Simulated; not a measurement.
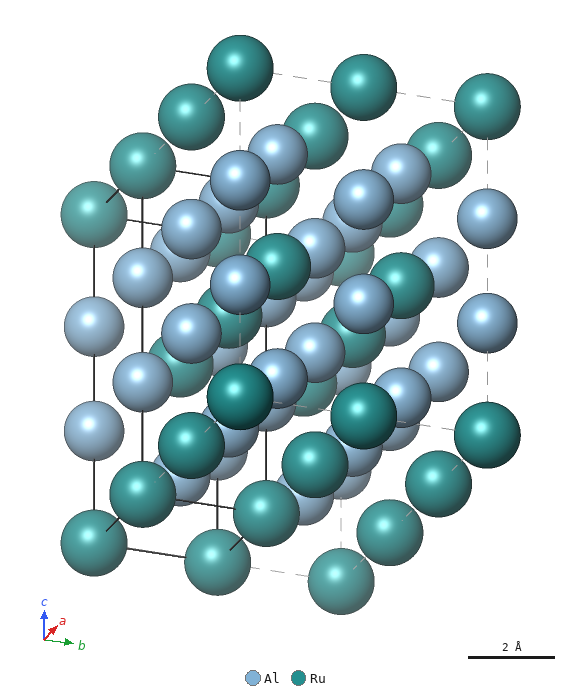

Spheres-only drawing of the structure, looking from a general direction. Solid lines give the conventional unit cell, repeated here 3×2×1 times. Cell: a = 3.125 Å, b = 3.125 Å, c = 8.413 Å, α = 90.00°, β = 90.00°, γ = 90.00°.

Notes on the structure:

- The stoichiometry is Al₂Ru.
- The symmetry is that of I4/mmm (No. 139), on a body-centred tetragonal lattice.
- Content of the cell: 4 Al, 2 Ru (Z = 2).

It goes back to a structure listed in the Materials Project. Earlier steps of the study, as a rule a relaxation of our own, may have changed the cell and positions, so they can lie some per cent off the listed ones. It was set up as input for a calculation with the program.

Time and hardware: the PBEsol phonon run behind this was stopped at its time limit after 82 min of wall time on 2 threads of Intel Xeon at 2.5 GHz (Skylake/Cascade Lake). Shared host; development build.
